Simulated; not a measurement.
## Elastic response of ThTi2O6 (C2/m) (72 atoms)

How stiff is ThTi2O6 (C2/m) (72 atoms), and how do its levels respond to strain?

Method: Kohn-Sham DFT, r2SCAN, PAW (set soft_2), plane waves.

**1. Starting point**

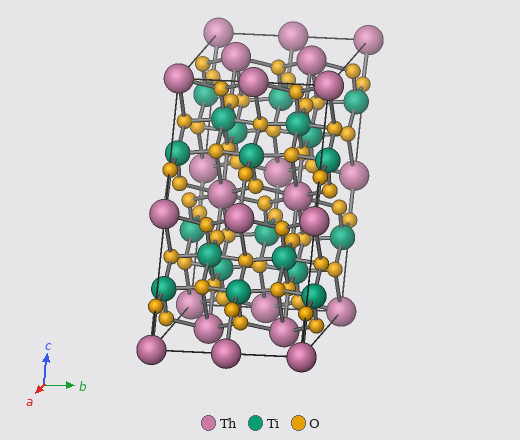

The starting structure, seen slightly off an axis (thorium pink, titanium teal, oxygen orange). Some periodic images of atoms are drawn too.

The cell holds 72 atoms: 8 Th, 16 Ti and 48 O. Its edges and angles: a = 9.822 Å, b = 7.648 Å, c = 14.072 Å, α = 90.0°, β = 118.8°, γ = 90.0°. It derives from ThTi2O6 (C2/m), repeated 1×2×2. ThTi2O6, space group C2/m, structure from the Crystallography Open Database, 1 x 2 x 2 conventional cells; every coordinate displaced by a Gaussian of 0.02 Å.

Limits known from the start: The Brillouin zone is sampled at Γ only. No spin–orbit coupling is included, so levels derived from the heavy atoms are approximate.

**2. Single point at the start**

A single point comes first, to see the forces before anything moves.

The input, input.yaml:

```yaml
crystal:
  lattice:
    - [9.822, 0.0, 0.0]
    - [0.0, 7.648, 0.0]
    - [-6.78784, 0.0, 12.32665]
  atoms:
    - { symbol: Th, position: [0.99931, 0.00106, 0.99998] }
    - { symbol: Th, position: [0.49982, 0.25036, 0.00113] }
    - { symbol: Ti, position: [0.81807, 0.00042, 0.19456] }
    - { symbol: Ti, position: [0.17416, 0.00078, 0.30264] }
    - { symbol: Ti, position: [0.3213, 0.24901, 0.19379] }
    - { symbol: Ti, position: [0.67748, 0.25011, 0.30226] }
    - { symbol: O, position: [0.79685, 0.24912, 0.20401] }
    - { symbol: O, position: [0.2023, 0.24769, 0.29505] }
    - { symbol: O, position: [0.30454, 0.00217, 0.20637] }
    - { symbol: O, position: [0.7007, 0.00078, 0.29388] }
    - { symbol: O, position: [0.97324, 0.99493, 0.15606] }
    - { symbol: O, position: [0.02387, 0.00099, 0.34052] }
    - { symbol: O, position: [0.47672, 0.24949, 0.15706] }
    - { symbol: O, position: [0.5249, 0.25048, 0.34124] }
    - { symbol: O, position: [0.66227, 0.00066, 0.05921] }
    - { symbol: O, position: [0.34002, 0.99874, 0.44093] }
    - { symbol: O, position: [0.16368, 0.24949, 0.05727] }
    - { symbol: O, position: [0.83582, 0.24605, 0.43975] }
    - { symbol: Th, position: [0.00021, 0.99632, 0.5006] }
    - { symbol: Th, position: [0.50299, 0.2521, 0.49747] }
    - { symbol: Ti, position: [0.81399, 0.00062, 0.69369] }
    - { symbol: Ti, position: [0.17976, 0.00181, 0.80346] }
    - { symbol: Ti, position: [0.3197, 0.25092, 0.69746] }
    - { symbol: Ti, position: [0.67717, 0.25095, 0.80348] }
    - { symbol: O, position: [0.79393, 0.2499, 0.70429] }
    - { symbol: O, position: [0.19943, 0.25019, 0.79105] }
    - { symbol: O, position: [0.29501, 0.99501, 0.7039] }
    - { symbol: O, position: [0.70252, 0.99865, 0.79248] }
    - { symbol: O, position: [0.97343, 0.99968, 0.65845] }
    - { symbol: O, position: [0.02354, 0.99776, 0.84112] }
    - { symbol: O, position: [0.47258, 0.25051, 0.65766] }
    - { symbol: O, position: [0.52356, 0.25195, 0.84252] }
    - { symbol: O, position: [0.65599, 0.99763, 0.5557] }
    - { symbol: O, position: [0.34162, 0.99779, 0.94279] }
    - { symbol: O, position: [0.16403, 0.25041, 0.55941] }
    - { symbol: O, position: [0.8413, 0.25311, 0.94232] }
    - { symbol: Th, position: [0.00017, 0.49921, 0.99999] }
    - { symbol: Th, position: [0.49965, 0.75308, 0.00169] }
    - { symbol: Ti, position: [0.82354, 0.49801, 0.1972] }
    - { symbol: Ti, position: [0.17906, 0.49908, 0.30373] }
    - { symbol: Ti, position: [0.32363, 0.7483, 0.19611] }
    - { symbol: Ti, position: [0.67862, 0.74661, 0.30482] }
    - { symbol: O, position: [0.79455, 0.75167, 0.20692] }
    - { symbol: O, position: [0.19947, 0.74878, 0.2942] }
    - { symbol: O, position: [0.2993, 0.50006, 0.2075] }
    - { symbol: O, position: [0.70201, 0.49761, 0.29315] }
    - { symbol: O, position: [0.97397, 0.50297, 0.15639] }
    - { symbol: O, position: [0.03024, 0.50762, 0.34456] }
    - { symbol: O, position: [0.4777, 0.74629, 0.15873] }
    - { symbol: O, position: [0.52441, 0.7523, 0.34329] }
    - { symbol: O, position: [0.66203, 0.49514, 0.05721] }
    - { symbol: O, position: [0.34385, 0.50311, 0.44303] }
    - { symbol: O, position: [0.15882, 0.75085, 0.05734] }
    - { symbol: O, position: [0.83853, 0.74993, 0.44072] }
    - { symbol: Th, position: [0.99551, 0.49374, 0.4976] }
    - { symbol: Th, position: [0.50066, 0.752, 0.50162] }
    - { symbol: Ti, position: [0.82134, 0.49335, 0.69822] }
    - { symbol: Ti, position: [0.17831, 0.50195, 0.80246] }
    - { symbol: Ti, position: [0.32083, 0.75121, 0.69677] }
    - { symbol: Ti, position: [0.67807, 0.74938, 0.79858] }
    - { symbol: O, position: [0.79629, 0.75367, 0.70397] }
    - { symbol: O, position: [0.20159, 0.7502, 0.79714] }
    - { symbol: O, position: [0.29531, 0.50055, 0.70573] }
    - { symbol: O, position: [0.70366, 0.50487, 0.7957] }
    - { symbol: O, position: [0.97276, 0.50194, 0.65673] }
    - { symbol: O, position: [0.02637, 0.50178, 0.84429] }
    - { symbol: O, position: [0.47617, 0.74781, 0.65692] }
    - { symbol: O, position: [0.52678, 0.75042, 0.84117] }
    - { symbol: O, position: [0.66256, 0.50428, 0.56046] }
    - { symbol: O, position: [0.33738, 0.50058, 0.94235] }
    - { symbol: O, position: [0.16086, 0.7517, 0.55864] }
    - { symbol: O, position: [0.83968, 0.7531, 0.94316] }
kpoints:
  mp_grid: { grid: [1, 1, 1] }
hamiltonian:
  xc: r2scan
scf:
  occupations: { method: fixed }
output:
  forces: true
```

Command:

```bash
> dft run input.yaml --threads 4 --pin off --max-ram 8192MiB --backend cpu --events-out ev --progress --plain --runs-dir out
```

Numbers of over 12 decimals in the logs are rounded to 6 here.

Log:

```text
[...]
Pseudopotentials: kind: paw
Pseudopotential: Th, paw, valence charge 12, recommended cutoff 500 eV (meta_gga), Th.paw
Pseudopotential: Ti, paw, valence charge 12, recommended cutoff 500 eV (meta_gga), Ti.paw
Pseudopotential: O, paw, valence charge 6, recommended cutoff 500 eV (meta_gga), O.paw
[... 6 lines on functional and potentials left out ...]
Crystal: 72 atoms, lattice volume = 925.961 Å³
Basis set: ecut = 500 eV, 23485 PW (Γ), exchange–correlation on 288×240×432 points (64 copies of the dense FFT grid, shifted against one another)
Bands: 360, of which v1, the nominal top of the filled ones, is band 288 counted from 1 (287 counted from 0)
Symmetry: 1 space group operations
Space group: P1 (ITA 1), of the structure as read, at distance tolerance 9.7e-5 Å
k-points: 1
[... 10 lines on functional and potentials left out ...]
Initial density: superposition of atomic densities (neutral atoms: chi_scale 0, normalization atom), corrected by the library's trained network
Initial wavefunctions: pseudopotential atomic-orbital guess
[...]
SCF iter   1: F=—  HF=-173449.457185 eV  |F-HF|=—  |Δ(HF+E_count)|=         —  Δρ=2.10e-2  dr2=4.96e0  dr2_τ=4.44e0  ethr=1.77e-3  ⟨swp⟩=3.0  Hψ=1164  notcnv=0  defer=65
preconditioner: auto → Resta (q_TF=auto, 2.521 Å⁻¹)  ε∞=5.3  [insulator: Δε(μ)=3.981 eV  Ē_g=12.278 eV  n_scr=236 (ndim 8)  ℏωp=25.4 eV  f_vac=0.075  ε∞_Penn≈5.3]
[...]
SCF iter  10: F=—  HF=-173450.346285 eV  |F-HF|=—  |Δ(HF+E_count)|=   3.60e-7  Δρ=4.07e-6  dr2=1.46e-7  dr2_τ=1.61e-8  ethr=2.35e-10  ⟨swp⟩=2.0  Hψ=493  notcnv=0  defer=65
SCF iter  11: F=-173450.346285 eV  HF=-173450.346285 eV  |F-HF|=6.99e-8  |Δ(HF+E_count)|=   2.75e-8  Δρ=3.09e-6  dr2=8.80e-8  dr2_τ=1.05e-8  ethr=1.74e-11  ⟨swp⟩=4.0  Hψ=1110  notcnv=0
SCF 1 converged in 11 iterations: F = -173450.346285 eV  dr2 = 8.80e-8
[...]
SCF converged after 11 iterations
Free energy (F): -173450.346285 eV
Harris-Foulkes:  -173450.346285 eV  (|F-HF|=6.99e-8)
Internal energy: -173450.346285 eV  (E = F + TS)
E sigma→0 (E₀):  -173450.346285 eV
Fermi energy:    8.244888 eV
--- Per-component energies (eV) ---
[...]
Σ components = -173450.346285   (vs F -173450.346285, Δ=0.00e0)
--- Forces (eV/Å), atoms counted from 1 ---
  atom   1  Th     0.05385460    -0.65743645    -0.31846118
  atom   2  Th     0.06953058     0.37824146    -0.15589551
  atom   3  Ti     1.78468448    -0.37362470     1.49918527
  atom   4  Ti    -0.64939162    -0.41340649    -0.35298604
[...]
atom  72  O      0.76894077    -0.10791666     0.32191603
  max |Σ_I F_I| component: 1.13e-4 eV/Å
```

The job ended after 29 s (4 threads of Arm Neoverse V2, shared host; peak memory 2.7 GiB; 1.8 min of CPU time).

The r.m.s. force at the start is 0.94 eV/Å.

**3. Cell and atoms relaxed**

Cell and atoms are freed together, to release stress as well as forces.

The input, input.yaml:

```yaml
crystal:
  lattice:
    - [9.822, 0.0, 0.0]
    - [0.0, 7.648, 0.0]
    - [-6.78784, 0.0, 12.32665]
  atoms:
    [... the 72 atom lines of step 2 ...]
kpoints:
  mp_grid: { grid: [1, 1, 1] }
hamiltonian:
  xc: r2scan
scf:
  occupations: { method: fixed }
output:
  forces: true
relax:
  f_tol: 0.05
  max_steps: 150
  cell: {}
```

Log:

```text
[...]
Crystal: 72 atoms, lattice volume = 925.961 Å³
Basis set: ecut = 500 eV, 23485 PW (Γ), exchange–correlation on 288×240×432 points (64 copies of the dense FFT grid, shifted against one another)
Bands: 360, of which v1, the nominal top of the filled ones, is band 288 counted from 1 (287 counted from 0)
Symmetry: 1 space group operations
[...]
k-points: 1
[...]
SCF iter   1: F=—  HF=-173449.457185 eV  |F-HF|=—  |Δ(HF+E_count)|=         —  Δρ=2.10e-2  dr2=4.96e0  dr2_τ=4.44e0  ethr=1.77e-3  ⟨swp⟩=3.0  Hψ=1164  notcnv=0  defer=65
[...]
SCF iter  10: F=—  HF=-173450.346285 eV  |F-HF|=—  |Δ(HF+E_count)|=   3.60e-7  Δρ=4.07e-6  dr2=1.47e-7  dr2_τ=1.62e-8  ethr=2.35e-10  ⟨swp⟩=2.0  Hψ=493  notcnv=0  defer=65
SCF iter  11: F=-173450.346285 eV  HF=-173450.346285 eV  |F-HF|=6.97e-8  |Δ(HF+E_count)|=   2.73e-8  Δρ=3.09e-6  dr2=8.80e-8  dr2_τ=1.05e-8  ethr=1.74e-11  ⟨swp⟩=4.0  Hψ=1110  notcnv=0
SCF 1 converged in 11 iterations: F = -173450.346285 eV  dr2 = 8.80e-8
[...]
relax step   1: F+E_penalty+E_count = -173450.34628471 eV  Δ(F+E_penalty+E_count) = +0.000e0 eV  max|allowed force component| = 2.410e0 eV/Å  Δτ_max = 0.0000 Å  P = +1.385 GPa  Ω = 925.961 Å³  (11 SCF iters, dr2 threshold 1.00e-7 eV, accepted)
[...]
relax step   2: F+E_penalty+E_count = -173452.94085548 eV  Δ(F+E_penalty+E_count) = -2.595e0 eV  max|allowed force component| = 1.753e0 eV/Å  Δτ_max = 0.1695 Å  P = +4.599 GPa  Ω = 908.088 Å³  energy of the carried Pulay correction = +1.114e-2 eV  (9 SCF iters, dr2 threshold 7.20e-6 eV, accepted)
[...]
relax step   3: F+E_penalty+E_count = -173454.00445847 eV  Δ(F+E_penalty+E_count) = -1.064e0 eV  max|allowed force component| = 9.873e-1 eV/Å  Δτ_max = 0.2000 Å  P = -0.185 GPa  Ω = 916.014 Å³  energy of the carried Pulay correction = +6.171e-3 eV  (10 SCF iters, dr2 threshold 7.20e-6 eV, accepted)
[...]
relax step   4: F+E_penalty+E_count = -173454.71727081 eV  Δ(F+E_penalty+E_count) = -7.128e-1 eV  max|allowed force component| = 8.240e-2 eV/Å  Δτ_max = 0.1243 Å  P = +0.078 GPa  Ω = 924.746 Å³  energy of the carried Pulay correction = +7.502e-4 eV  (8 SCF iters, dr2 threshold 7.20e-6 eV, accepted)
[...]
relax step   5: F+E_penalty+E_count = -173454.72392032 eV  Δ(F+E_penalty+E_count) = -6.650e-3 eV  max|allowed force component| = 1.746e-2 eV/Å  Δτ_max = 0.0168 Å  P = +0.083 GPa  Ω = 926.049 Å³  energy of the carried Pulay correction = -5.419e-5 eV  (7 SCF iters, dr2 threshold 4.24e-7 eV, accepted)
[...]
relax step   6: F+E_penalty+E_count = -173454.72397196 eV  Δ(F+E_penalty+E_count) = -5.164e-5 eV  max|allowed force component| = 3.228e-3 eV/Å  Δτ_max = 0.0024 Å  P = +0.000 GPa  Ω = 926.463 Å³  energy of the carried Pulay correction = -3.092e-4 eV  (7 SCF iters, dr2 threshold 3.42e-8 eV, accepted)
[...]
relax step   7: F+E_penalty+E_count = -173454.72434158 eV  Δ(F+E_penalty+E_count) = -3.696e-4 eV  max|allowed force component| = 3.244e-3 eV/Å  Δτ_max = 0.0000 Å  P = -0.002 GPa  Ω = 926.463 Å³  stress off target by 9.06e-3 GPa  SCF on the basis re-selected at this cell (its energy is not comparable with the rows above)  (5 SCF iters)
basis re-selected at this cell: Δ(F+E_penalty+E_count) = -3.696e-4 eV, ΔP = -0.003 GPa vs the last step (what re-selecting the basis moved, of the pressure what is left beyond the Pulay correction that the steps carried, after the strain that the cell walked since its last selection, [...]
SCF converged after 5 iterations
Free energy (F): -173454.724342 eV
[...]
Internal energy: -173454.724342 eV  (E = F + TS)
E sigma→0 (E₀):  -173454.724342 eV
Fermi energy:    7.994832 eV
[...]
Σ components = -173454.724342   (vs F -173454.724342, Δ=0.00e0)
--- Forces (eV/Å), atoms counted from 1 ---
  atom   1  Th     0.00025173     0.00061389     0.00148032
  atom   2  Th     0.00001154    -0.00026963     0.00027955
  atom   3  Ti    -0.00063705     0.00091306     0.00236603
  atom   4  Ti     0.00276496    -0.00070819     0.00219869
[...]
atom  72  O     -0.00122980    -0.00009564    -0.00046423
  max |Σ_I F_I| component: 9.80e-5 eV/Å
--- Stress (GPa, compression-positive) ---
       -0.004267       0.006667       0.001846
        0.006667       0.000490       0.001439
        0.001846       0.001439      -0.003702
  P = ⅓ Tr σ = -0.0025 GPa (-0.025 kbar)
--- Relaxed structure (6 steps of the walk, 6 accepted, 1 SCFs on fresh bases) ---
  F+E_penalty+E_count = -173454.72434158 eV   max|allowed force component| = 3.244e-3 eV/Å   (the final SCF, on the basis selected at the relaxed cell)
  cell:  # Å, volume = 926.4627 Å³
    - [9.936876, -0.000666629, -0.045693]
    - [-0.000519077, 7.576477, 8.56009832555951e-5]
    - [-6.924573, 0.000598664, 12.337668]
  atoms:
    - { symbol: Th, position: [0.999672, 3.9284330804051454e-5, 0.999727] }
    - { symbol: Th, position: [0.499814, 0.249995, -0.000204861] }
    - { symbol: Ti, position: [0.824926, -3.639792464526085e-5, 0.196147] }
    - { symbol: Ti, position: [0.174463, 5.6437511758139116e-5, 0.303324] }
[...]
- { symbol: O, position: [0.842499, 0.750015, 0.945535] }
```

Wall time 2.8 min (4 threads); peak memory 2.8 GiB; 11 min of CPU time.

The relaxation converged after 6 steps, with a largest force component of 0.0032 eV/Å.

**4. Single point at the relaxed geometry**

The electronic structure is read at the final geometry, in a run of its own.

The input, input.yaml:

```yaml
crystal:
  lattice:
    - [9.93688, -0.00067, -0.04569]
    - [-0.00052, 7.57648, 9.0e-05]
    - [-6.92457, 0.0006, 12.33767]
  atoms:
    - { symbol: Th, position: [0.99967, 4.0e-05, 0.99973] }
    - { symbol: Th, position: [0.49981, 0.24999, 0.9998] }
    - { symbol: Ti, position: [0.82493, 0.99996, 0.19615] }
    - { symbol: Ti, position: [0.17446, 6.0e-05, 0.30332] }
    - { symbol: Ti, position: [0.32492, 0.25002, 0.19614] }
    - { symbol: Ti, position: [0.67448, 0.24998, 0.30335] }
    [... 60 atom lines left out ...]
    - { symbol: O, position: [0.47685, 0.75007, 0.65599] }
    - { symbol: O, position: [0.5226, 0.74998, 0.8435] }
    - { symbol: O, position: [0.65691, 0.50008, 0.55396] }
    - { symbol: O, position: [0.34252, 0.49993, 0.94554] }
    - { symbol: O, position: [0.15696, 0.74998, 0.55395] }
    - { symbol: O, position: [0.8425, 0.75001, 0.94554] }
kpoints:
  mp_grid: { grid: [1, 1, 1] }
hamiltonian:
  xc: r2scan
scf:
  occupations: { method: fixed }
output:
  forces: true
  stress: true
  populations: intrinsic
  dos:
    method: { smearing: { sigma: 0.1 } }
    de: 0.1
    projected: { site_lists: { O: [O], Th: [Th], Ti: [Ti] } }
  eigenvalues: true
  write_density: true
  write_potential: true
  volumetric_format: npy
  elf: true
```

Log:

```text
Th: projections on atomic orbitals take those of the free atom [Xe 4f14 5d10] 5f0 6s2 6p6 6d2 7s2, of charge +0.00 (hamiltonian.pseudopotentials.projection_atoms); the dataset's partial waves leave at most 9.8e-5 of an orbital's norm unspanned inside its sphere
[...]
Crystal: 72 atoms, lattice volume = 926.464 Å³
Basis set: ecut = 500 eV, 23491 PW (Γ), exchange–correlation on 300×240×432 points (64 copies of the dense FFT grid, shifted against one another)
Bands: 360, of which v1, the nominal top of the filled ones, is band 288 counted from 1 (287 counted from 0)
Symmetry: 1 space group operations
[...]
k-points: 1
[...]
SCF iter   1: F=—  HF=-173453.624610 eV  |F-HF|=—  |Δ(HF+E_count)|=         —  Δρ=1.98e-2  dr2=4.40e0  dr2_τ=4.29e0  ethr=1.77e-3  ⟨swp⟩=3.0  Hψ=1185  notcnv=0  defer=68
[...]
SCF iter  10: F=-173454.724339 eV  HF=-173454.724339 eV  |F-HF|=3.20e-10  |Δ(HF+E_count)|=   1.98e-7  Δρ=2.11e-6  dr2=4.04e-8  dr2_τ=4.67e-9  ethr=1.74e-11  ⟨swp⟩=18.0  Hψ=3295  notcnv=0
SCF 1 converged in 10 iterations: F = -173454.724339 eV  dr2 = 4.04e-8
[...]
SCF converged after 10 iterations
Free energy (F): -173454.724339 eV
[...]
Internal energy: -173454.724339 eV  (E = F + TS)
E sigma→0 (E₀):  -173454.724339 eV
Fermi energy:    7.994810 eV
[...]
--- Forces (eV/Å), atoms counted from 1 ---
  atom   1  Th     0.00030054     0.00066605     0.00074701
  atom   2  Th     0.00125021     0.00087536     0.00023271
  atom   3  Ti    -0.00083857     0.00122436     0.00174292
  atom   4  Ti     0.00329647    -0.00167984     0.00330635
  atom   5  Ti    -0.00126264     0.00115453     0.00218817
  atom   6  Ti     0.00218762    -0.00004654     0.00045351
  atom   7  O      0.00015908     0.00090323    -0.00033940
  atom   8  O      0.00073492    -0.00079845     0.00052504
  atom   9  O      0.00082750     0.00015396    -0.00179716
  atom  10  O      0.00063936    -0.00074091     0.00085454
  atom  11  O     -0.00034738    -0.00002439    -0.00150732
  atom  12  O     -0.00192975     0.00035534    -0.00069640
  atom  13  O      0.00146558    -0.00043412    -0.00211641
  atom  14  O     -0.00123047     0.00023113    -0.00019875
[...]
atom  71  O      0.00175813    -0.00011477     0.00178357
  atom  72  O     -0.00141702     0.00060658    -0.00149889
  max |Σ_I F_I| component: 9.73e-5 eV/Å
--- Stress (GPa, compression-positive) ---
       -0.004088       0.006681       0.000903
        0.006681       0.000031       0.001457
        0.000903       0.001457      -0.004614
  P = ⅓ Tr σ = -0.0029 GPa (-0.029 kbar)
--- Band table (eV) ---
[...]
--- intrinsic populations: 72 sites ---
  site symbol       q [e]
     0     Th     10.7207
     1     Th     10.7207
     2     Ti     10.5884
[...]
71      O      6.6247
  spilling = 0.000000 (of n_electrons = 576.000000)
```

Wall time 39 s (4 threads); peak memory 2.8 GiB; 2.5 min of CPU time.

Numbers from this run:

```
free energy                                      : -173454.7243 eV
free energy per atom                             : -2409.0934 eV/atom
SCF cycles                                       : 10
pressure                                         : -0.00289 GPa
r.m.s. force component                           : 0.00133 eV/Å
longest force                                    : 0.00502 eV/Å
Fermi energy                                     : 7.995 eV
gap (highest filled to lowest empty level) : 3.6 eV
```

(Part 1 of 3 ends here.)

[Logs are printed without paths, hosts, clocks, repeated set-up lines and the standing remarks that a program may print on its own settings, such as how far it seeks lower states.]

[Hosts, paths, dates, database ids (printed as entryN), source tags and the programs' standing remarks are cut or masked in the printed files.]
